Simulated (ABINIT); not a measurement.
# InP (F-43m): G0W0 in ABINIT against the wavefunction cutoff in GW

How does the gap of InP (F-43m) converge in the wavefunction cutoff in GW?

Program: ABINIT 10.8.3. Level of theory: PBE and many-body steps on it, plane waves. Results are calculated unless marked as measured.

The database entry behind the starting cell differs from later determinations by our own check (0.1 to 0.3 % short, probably kX units), so it need not match the best structure at ambient conditions.

### Step 1. Set-up

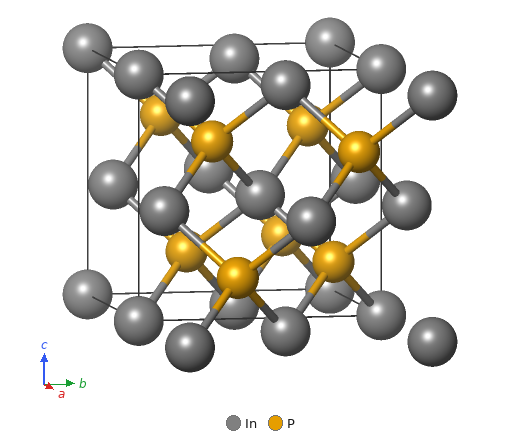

Start, viewed slightly off an axis; indium grey, phosphorus orange. 2×1×1 cells are drawn. This picture shows the conventional cell, with its axes. Bonds to atoms that aren't drawn are left out. Some periodic images of atoms are drawn too.

The cell and positions come from the Crystallography Open Database and are kept as given unless a step says otherwise.

### Step 2. Screening, 4×4×4 mesh, 90 bands, screening to 163.3 eV

This step: ABINIT 10.8.3; RPA screening on PBE, plane waves, norm-conserving pseudopotentials.

The RPA dielectric matrix is built and inverted for each q.

The input, run.abi:

```
acell 3*1.0 Angstrom
rprim 
  -0.000000000000 2.930500000000 2.930500000000
  2.930500000000 -0.000000000000 2.930500000000
  2.930500000000 2.930500000000 -0.000000000000
ntypat 2
znucl 49 15
natom 2
typat 1 2
xred 
  0.000000000000 0.000000000000 0.000000000000
  0.250000000000 0.250000000000 0.250000000000
pp_dirpath "pseudos"
pseudos "In.upf, P.upf"
ecut 31
ngkpt 4 4 4
nshiftk 1
shiftk 0 0 0
kptopt 1
chksymbreak 0
istwfk *1
occopt 1
irdwfk 1
optdriver 3
nband 90
ecuteps 6
inclvkb 2
awtr 1
symchi 1
ecutwfn 9.3
indata_prefix "in"
outdata_prefix "out"
tmpdata_prefix "tmp"
```

Launch:

```console
$ OMP_NUM_THREADS=1 mpirun -n 4 abinit run.abi > log
```

Log:

```text
.Version 10.8.3 of ABINIT. v10.8.2 released Aug 2026.

 Symmetries : space group F-4 3 m (#216); Bravais cF (face-center cubic)
[... echo of the input left out ...]
== DATASET  1 ==================================================================
-   mpi_nproc: 4, omp_nthreads: 1 (-1 if OMP is not activated)

--- !DatasetInfo
iteration_state: {dtset: 1, }
dimensions: {natom: 2, nkpt: 8, mband: 90, nsppol: 1, nspinor: 1, nspden: 1, mpw: 477, }
cutoff_energies: {ecut:   9.3, pawecutdg:  -1.0, }
electrons: {nelect:   1.80000000E+01, charge:   0.00000000E+00, occopt:   1.00000000E+00, tsmear:   1.00000000E-02, }

 SCREENING: Calculation of the susceptibility and dielectric matrices

 Based on a program developped by R.W. Godby, V. Olevano, G. Onida, and L. Reining.
 Incorporated in ABINIT by V. Olevano, G.-M. Rignanese, and M. Torrent.
.Using double precision arithmetic ; gwpc =  8

[... cell and pseudopotentials left out ...]
--------------------------------------------------------------------------------

 ==== K-mesh for the wavefunctions ====
 Number of points in the irreducible wedge :     8
[... list of points left out ...]
 Together with 24 symmetry operations and time-reversal symmetry
 yields    64 points in the full Brillouin Zone.

 ==== Q-mesh for the screening function ====
 Number of points in the irreducible wedge :     8
[... list of points left out ...]
 Together with 24 symmetry operations and time-reversal symmetry
 yields    64 points in the full Brillouin Zone.

 setmesh: FFT mesh size selected  =    20x   20x   20
          total number of points  =         8000

 vcoul_init : cutoff-mode = AUXILIARY_FUNCTION
 q-points for optical limit:   1
     1)      0.000010    0.000020    0.000030

- screening: taking advantage of time-reversal symmetry
- Maximum band index for partially occupied states nbvw = 9
- Remaining bands to be divided among processors   nbcw = 81
- Number of bands treated by each node ~20

 Number of electrons calculated from density =   17.2785; Expected =   18.0000
 average of density, n =  0.050869
 r_s =    1.6742
 omega_plasma =   21.7562 [eV]

 calculating chi0 at frequencies [eV] :
  1    0.000000E+00    0.000000E+00
  2    0.000000E+00    2.175620E+01

--------------------------------------------------------------------------------
  q-point number  1        q = ( 0.000000, 0.000000, 0.000000) [r.l.u.]
--------------------------------------------------------------------------------
[... chi0 elements left out ...]
 For q-point:  0.000010 0.000020 0.000030
  dielectric constant =  42.8155
  dielectric constant without local fields =  45.2557

  Average fulfillment of the sum rule on Im[epsilon] for q-point    1 :     78.69  [%]
[... wings left out ...]
  q-point number  2        q = ( 0.250000, 0.000000, 0.000000) [r.l.u.]
--------------------------------------------------------------------------------
[... chi0 elements left out ...]
  Average fulfillment of the sum rule on Im[epsilon] for q-point    2 :    118.03  [%]

 [... 6 further q-points ...]
```

It took 12 s on 4 MPI ranks of Arm Neoverse V1, shared host; peak memory 0.37 GiB; 49 s of CPU time.

This step gave:

* ε∞ with local fields, on this mesh, along the program's q direction: 42.82
* the same without local fields: 45.26
* plasma frequency: 21.76 eV
* plane waves in the screening matrix: 259

Local fields lower ε∞ by 5 %. On a Γ-centred mesh this coarse the value itself is usually too large, while a short band sum pulls it down.

### Step 3. 9.3 Ha

This step: G0W0 on PBE, plane waves, norm-conserving pseudopotentials.

run.abi, as its differences from that of step 2:

```diff
@@ -23,8 +23,15 @@
 irdwfk 1
-optdriver 3
+optdriver 4
 nband 90
+gwcalctyp 0
+ecutsigx 9.3
+symsigma 1
+nkptgw 1
+kptgw 
+  0.0000000000 0.0000000000 0.0000000000
+bdgw 
+  7 13
 ecuteps 6
-inclvkb 2
-awtr 1
-symchi 1
+irdscr 1
+ppmodel 1
 ecutwfn 9.3
```

Log:

```text
.Version 10.8.3 of ABINIT. v10.8.2 released Aug 2026.

 Symmetries : space group F-4 3 m (#216); Bravais cF (face-center cubic)
[... echo of the input left out ...]
== DATASET  1 ==================================================================
-   mpi_nproc: 4, omp_nthreads: 1 (-1 if OMP is not activated)

--- !DatasetInfo
iteration_state: {dtset: 1, }
dimensions: {natom: 2, nkpt: 8, mband: 90, nsppol: 1, nspinor: 1, nspden: 1, mpw: 477, }
cutoff_energies: {ecut:   9.3, pawecutdg:  -1.0, }
electrons: {nelect:   1.80000000E+01, charge:   0.00000000E+00, occopt:   1.00000000E+00, tsmear:   1.00000000E-02, }

 SIGMA: Calculation of the GW corrections

 Based on a program developped by R.W. Godby, V. Olevano, G. Onida, and L. Reining.
 Incorporated in ABINIT by V. Olevano, G.-M. Rignanese, and M. Torrent.
.Using double precision arithmetic ; gwpc =  8

[... cell and pseudopotentials left out ...]
--------------------------------------------------------------------------------

 ==== K-mesh for the wavefunctions ====
 Number of points in the irreducible wedge :     8
[... list of points left out ...]
 Together with 24 symmetry operations and time-reversal symmetry
 yields    64 points in the full Brillouin Zone.

 ==== Q-mesh for screening function ====
 Number of points in the irreducible wedge :     8
[... list of points left out ...]
 Together with 24 symmetry operations and time-reversal symmetry
 yields    64 points in the full Brillouin Zone.

 vcoul_init : cutoff-mode = AUXILIARY_FUNCTION
 q-points for optical limit:   1
     1)      0.000010    0.000020    0.000030
 setmesh: FFT mesh size selected  =    24x   24x   24
          total number of points  =        13824

 Number of electrons calculated from density =   17.2785; Expected =   18.0000
 average of density, n =  0.050869
 r_s =    1.6742
 omega_plasma =   21.7562 [eV]

 === KS Band Gaps ===
  >>>> For spin  1
   Minimum direct gap =   0.7094 [eV], located at k-point      :   0.0000  0.0000  0.0000
   Fundamental gap    =   0.7094 [eV], Top of valence bands at :   0.0000  0.0000  0.0000
                                       Bottom of conduction at :   0.0000  0.0000  0.0000
 SIGMA fundamental parameters:
 PLASMON POLE MODEL  1
 number of plane-waves for SigmaX                  459
 number of plane-waves for SigmaC and W            259
 number of plane-waves for wavefunctions           459
 number of bands                                    90
 number of independent spin polarizations            1
 number of spinorial components                      1
 number of k-points in IBZ                           8
 number of q-points in IBZ                           8
 number of symmetry operations                      24
 number of k-points in BZ                           64
 number of q-points in BZ                           64
 number of frequencies for dSigma/dE                 9
 frequency step for dSigma/dE [eV]                0.25
 number of omega for Sigma on real axis              0
 max omega for Sigma on real axis  [eV]           0.00
 zcut for avoiding poles [eV]                     0.10

 EPSILON^-1 parameters (SCR file):
 dimension of the eps^-1 matrix on file            259
 dimension of the eps^-1 matrix used               259
 number of plane-waves for wavefunctions           459
 number of bands                                    90
 number of q-points in IBZ                           8
 number of frequencies                               2
 number of real frequencies                          1
 number of imag frequencies                          1

 matrix elements of self-energy operator (all in [eV])

 Perturbative Calculation

--- !SelfEnergy_ee
iteration_state: {dtset: 1, }
kpoint     : [   0.000,    0.000,    0.000, ]
spin       : 1
KS_gap     :    0.709
QP_gap     :    0.999
Delta_QP_KS:    0.289
data: !SigmaeeData |
     Band     E0 <VxcDFT>   SigX SigC(E0)      Z dSigC/dE  Sig(E)    E-E0       E
        7   4.474 -12.240 -13.843   1.283   0.772  -0.295 -12.488  -0.248   4.226
        8   4.474 -12.240 -13.843   1.283   0.772  -0.295 -12.488  -0.248   4.226
        9   4.474 -12.240 -13.843   1.283   0.772  -0.295 -12.488  -0.248   4.226
       10   5.183 -11.350  -7.546  -3.751   0.785  -0.273 -11.309   0.042   5.225
       11   8.562 -10.221  -6.369  -3.912   0.791  -0.264 -10.269  -0.048   8.514
       12   8.562 -10.221  -6.369  -3.912   0.791  -0.264 -10.269  -0.048   8.514
       13   8.562 -10.221  -6.369  -3.912   0.791  -0.264 -10.269  -0.048   8.514

== END DATASET(S) ==============================================================
================================================================================

 -outvars: echo values of variables after computation  --------
           etotal      0.0000000000E+00
            nband          90
             nkpt           8
          spgroup         216
 [... the other variables as echoed above ...]

 Calculation completed.
```

Wall time 6.3 s (4 MPI ranks); peak memory 0.46 GiB.

Numbers from this step:

```yaml
g0w0_gap_on_the_points_computed: 0.9990 eV
starting_gap_on_the_mesh: 0.7094 eV
k_of_the_valence_top: 0, 0, 0
k_of_the_conduction_bottom: 0, 0, 0
z_at_the_valence_top: 0.772
z_at_the_conduction_bottom: 0.785
least_direct_g0w0_gap_on_the_computed_points: 0.9990 eV
```

### Step 4. Screening, 4×4×4 mesh, 90 bands, screening to 163.3 eV

This step: RPA screening on PBE, plane waves, norm-conserving pseudopotentials.

run.abi, as its differences from that of step 3:

```diff
@@ -23,16 +23,9 @@
 irdwfk 1
-optdriver 4
+optdriver 3
 nband 90
-gwcalctyp 0
-ecutsigx 9.3
-symsigma 1
-nkptgw 1
-kptgw 
-  0.0000000000 0.0000000000 0.0000000000
-bdgw 
-  7 13
 ecuteps 6
-irdscr 1
-ppmodel 1
-ecutwfn 9.3
+inclvkb 2
+awtr 1
+symchi 1
+ecutwfn 15.5
 indata_prefix "in"
```

Log:

```text
.Version 10.8.3 of ABINIT. v10.8.2 released Aug 2026.

 Symmetries : space group F-4 3 m (#216); Bravais cF (face-center cubic)
[... echo of the input left out ...]
== DATASET  1 ==================================================================
-   mpi_nproc: 4, omp_nthreads: 1 (-1 if OMP is not activated)

--- !DatasetInfo
iteration_state: {dtset: 1, }
dimensions: {natom: 2, nkpt: 8, mband: 90, nsppol: 1, nspinor: 1, nspden: 1, mpw: 998, }
cutoff_energies: {ecut:  15.5, pawecutdg:  -1.0, }
electrons: {nelect:   1.80000000E+01, charge:   0.00000000E+00, occopt:   1.00000000E+00, tsmear:   1.00000000E-02, }

 SCREENING: Calculation of the susceptibility and dielectric matrices

 Based on a program developped by R.W. Godby, V. Olevano, G. Onida, and L. Reining.
 Incorporated in ABINIT by V. Olevano, G.-M. Rignanese, and M. Torrent.
.Using double precision arithmetic ; gwpc =  8

[... cell and pseudopotentials left out ...]
--------------------------------------------------------------------------------

 ==== K-mesh for the wavefunctions ====
 Number of points in the irreducible wedge :     8
[... list of points left out ...]
 Together with 24 symmetry operations and time-reversal symmetry
 yields    64 points in the full Brillouin Zone.

 ==== Q-mesh for the screening function ====
 Number of points in the irreducible wedge :     8
[... list of points left out ...]
 Together with 24 symmetry operations and time-reversal symmetry
 yields    64 points in the full Brillouin Zone.

 setmesh: FFT mesh size selected  =    24x   24x   24
          total number of points  =        13824

 vcoul_init : cutoff-mode = AUXILIARY_FUNCTION
 q-points for optical limit:   1
     1)      0.000010    0.000020    0.000030

- screening: taking advantage of time-reversal symmetry
- Maximum band index for partially occupied states nbvw = 9
- Remaining bands to be divided among processors   nbcw = 81
- Number of bands treated by each node ~20

 Number of electrons calculated from density =   17.9243; Expected =   18.0000
 average of density, n =  0.052770
 r_s =    1.6539
 omega_plasma =   22.1590 [eV]

 calculating chi0 at frequencies [eV] :
  1    0.000000E+00    0.000000E+00
  2    0.000000E+00    2.215901E+01

--------------------------------------------------------------------------------
  q-point number  1        q = ( 0.000000, 0.000000, 0.000000) [r.l.u.]
--------------------------------------------------------------------------------
[... chi0 elements left out ...]
 For q-point:  0.000010 0.000020 0.000030
  dielectric constant =  42.8265
  dielectric constant without local fields =  45.2555

  Average fulfillment of the sum rule on Im[epsilon] for q-point    1 :     78.22  [%]
[... wings left out ...]
  q-point number  2        q = ( 0.250000, 0.000000, 0.000000) [r.l.u.]
--------------------------------------------------------------------------------
[... chi0 elements left out ...]
  Average fulfillment of the sum rule on Im[epsilon] for q-point    2 :    102.80  [%]

 [... 6 further q-points ...]
```

Run time: 16 s. Hardware: 4 MPI ranks; peak memory 0.47 GiB.

Numbers from this step:

```
ε∞ with local fields, on this mesh, along the program's q direction : 42.83
the same without local fields                                       : 45.26
plasma frequency                                                    : 22.16 eV
plane waves in the screening matrix                                 : 259
```

### Step 5. 15.5 Ha

The self-energy is evaluated for the states that the input lists, and the levels follow from it, in one-shot runs by the linearised quasiparticle equation.

This step: G0W0 on PBE, plane waves, norm-conserving pseudopotentials.

run.abi, as its differences from that of step 4:

```diff
@@ -23,8 +23,15 @@
 irdwfk 1
-optdriver 3
+optdriver 4
 nband 90
+gwcalctyp 0
+ecutsigx 15.5
+symsigma 1
+nkptgw 1
+kptgw 
+  0.0000000000 0.0000000000 0.0000000000
+bdgw 
+  7 13
 ecuteps 6
-inclvkb 2
-awtr 1
-symchi 1
+irdscr 1
+ppmodel 1
 ecutwfn 15.5
```

Log:

```text
.Version 10.8.3 of ABINIT. v10.8.2 released Aug 2026.

 Symmetries : space group F-4 3 m (#216); Bravais cF (face-center cubic)
[... echo of the input left out ...]
== DATASET  1 ==================================================================
-   mpi_nproc: 4, omp_nthreads: 1 (-1 if OMP is not activated)

--- !DatasetInfo
iteration_state: {dtset: 1, }
dimensions: {natom: 2, nkpt: 8, mband: 90, nsppol: 1, nspinor: 1, nspden: 1, mpw: 998, }
cutoff_energies: {ecut:  15.5, pawecutdg:  -1.0, }
electrons: {nelect:   1.80000000E+01, charge:   0.00000000E+00, occopt:   1.00000000E+00, tsmear:   1.00000000E-02, }

 SIGMA: Calculation of the GW corrections

 Based on a program developped by R.W. Godby, V. Olevano, G. Onida, and L. Reining.
 Incorporated in ABINIT by V. Olevano, G.-M. Rignanese, and M. Torrent.
.Using double precision arithmetic ; gwpc =  8

[... cell and pseudopotentials left out ...]
--------------------------------------------------------------------------------

 ==== K-mesh for the wavefunctions ====
 Number of points in the irreducible wedge :     8
[... list of points left out ...]
 Together with 24 symmetry operations and time-reversal symmetry
 yields    64 points in the full Brillouin Zone.

 ==== Q-mesh for screening function ====
 Number of points in the irreducible wedge :     8
[... list of points left out ...]
 Together with 24 symmetry operations and time-reversal symmetry
 yields    64 points in the full Brillouin Zone.

 vcoul_init : cutoff-mode = AUXILIARY_FUNCTION
 q-points for optical limit:   1
     1)      0.000010    0.000020    0.000030
 setmesh: FFT mesh size selected  =    27x   27x   27
          total number of points  =        19683

 Number of electrons calculated from density =   17.9243; Expected =   18.0000
[...]
number of q-points in BZ                           64
 number of frequencies for dSigma/dE                 9
 frequency step for dSigma/dE [eV]                0.25
 number of omega for Sigma on real axis              0
 max omega for Sigma on real axis  [eV]           0.00
 zcut for avoiding poles [eV]                     0.10

 EPSILON^-1 parameters (SCR file):
 dimension of the eps^-1 matrix on file            259
 dimension of the eps^-1 matrix used               259
 number of plane-waves for wavefunctions           965
 number of bands                                    90
 number of q-points in IBZ                           8
 number of frequencies                               2
 number of real frequencies                          1
 number of imag frequencies                          1

 matrix elements of self-energy operator (all in [eV])

 Perturbative Calculation

--- !SelfEnergy_ee
iteration_state: {dtset: 1, }
kpoint     : [   0.000,    0.000,    0.000, ]
spin       : 1
KS_gap     :    0.709
QP_gap     :    0.962
Delta_QP_KS:    0.253
data: !SigmaeeData |
     Band     E0 <VxcDFT>   SigX SigC(E0)      Z dSigC/dE  Sig(E)    E-E0       E
        7   4.474 -12.504 -14.126   1.301   0.772  -0.295 -12.752  -0.248   4.225
        8   4.474 -12.504 -14.126   1.301   0.772  -0.295 -12.752  -0.248   4.225
        9   4.474 -12.504 -14.126   1.301   0.772  -0.295 -12.752  -0.248   4.225
       10   5.183 -11.280  -7.496  -3.779   0.786  -0.273 -11.276   0.004   5.188
       11   8.562 -10.221  -6.364  -3.926   0.790  -0.266 -10.276  -0.055   8.507
       12   8.562 -10.221  -6.364  -3.926   0.790  -0.266 -10.276  -0.055   8.507
       13   8.562 -10.221  -6.364  -3.926   0.790  -0.266 -10.276  -0.055   8.507

== END DATASET(S) ==============================================================
================================================================================

 -outvars: echo values of variables after computation  --------
           etotal      0.0000000000E+00
            nband          90
             nkpt           8
          spgroup         216
 [... the other variables as echoed above ...]

 Calculation completed.
```

The job ended after 6.6 s (4 MPI ranks; peak memory 0.54 GiB).

Numbers from this step:

* G0W0 gap on the points computed: 0.9630 eV
* starting gap on the mesh: 0.7094 eV
* k of the valence top: 0, 0, 0
* k of the conduction bottom: 0, 0, 0
* Z at the valence top: 0.772
* Z at the conduction bottom: 0.786
* least direct G0W0 gap on the computed points: 0.9630 eV

The gap on the mesh goes from 0.71 eV to 0.96 eV, a correction of +0.25 eV.

### Step 6. Screening, 4×4×4 mesh, 90 bands, screening to 163.3 eV

This step: RPA screening on PBE, plane waves, norm-conserving pseudopotentials.

run.abi, as its differences from that of step 5:

```diff
@@ -23,16 +23,9 @@
 irdwfk 1
-optdriver 4
+optdriver 3
 nband 90
-gwcalctyp 0
-ecutsigx 15.5
-symsigma 1
-nkptgw 1
-kptgw 
-  0.0000000000 0.0000000000 0.0000000000
-bdgw 
-  7 13
 ecuteps 6
-irdscr 1
-ppmodel 1
-ecutwfn 15.5
+inclvkb 2
+awtr 1
+symchi 1
+ecutwfn 23.2
 indata_prefix "in"
```

Log:

```text
.Version 10.8.3 of ABINIT. v10.8.2 released Aug 2026.

 Symmetries : space group F-4 3 m (#216); Bravais cF (face-center cubic)
[... echo of the input left out ...]
== DATASET  1 ==================================================================
-   mpi_nproc: 4, omp_nthreads: 1 (-1 if OMP is not activated)

--- !DatasetInfo
iteration_state: {dtset: 1, }
dimensions: {natom: 2, nkpt: 8, mband: 90, nsppol: 1, nspinor: 1, nspden: 1, mpw: 1837, }
cutoff_energies: {ecut:  23.2, pawecutdg:  -1.0, }
[...]
--------------------------------------------------------------------------------
[... chi0 elements left out ...]
 For q-point:  0.000010 0.000020 0.000030
  dielectric constant =  42.7956
  dielectric constant without local fields =  45.2223

  Average fulfillment of the sum rule on Im[epsilon] for q-point    1 :     78.56  [%]
[... wings left out ...]
  q-point number  2        q = ( 0.250000, 0.000000, 0.000000) [r.l.u.]
--------------------------------------------------------------------------------
[... chi0 elements left out ...]
  Average fulfillment of the sum rule on Im[epsilon] for q-point    2 :    102.82  [%]

 [... 6 further q-points ...]
```

Elapsed: 16 s, on 4 MPI ranks; peak memory 0.53 GiB.

Numbers from this step:

| Item | Value |
| --- | --- |
| ε∞ with local fields, on this mesh, along the program's q direction | 42.80 |
| the same without local fields | 45.22 |
| plasma frequency | 22.20 eV |
| plane waves in the screening matrix | 259 |

(Part 1 of 2 ends here.)

[Paths, hosts, dates, memory and timing lines, banners, echoed tables and standing remarks are left out of the program output.]

[Logs are printed without paths, hosts, clocks, repeated set-up lines and the standing remarks that a program may print on its own settings, such as how far it seeks lower states.]

[Runs of the session that timed out or met a known fault of the program may be left out.]

[Hosts, paths, dates, database ids (printed as entryN), source tags and the programs' standing remarks are cut or masked in the printed files.]

[G0W0 gaps are taken among the corrected bands and points alone; a level outside them can change the order at an edge.]

[Where the unnamed code stands beside ABINIT at settings called matched, ABINIT's density can come from a denser mesh and the files from another edition; pairs whose starting gaps differed by over 0.03 eV were left out, so agreement reads better than it is.]
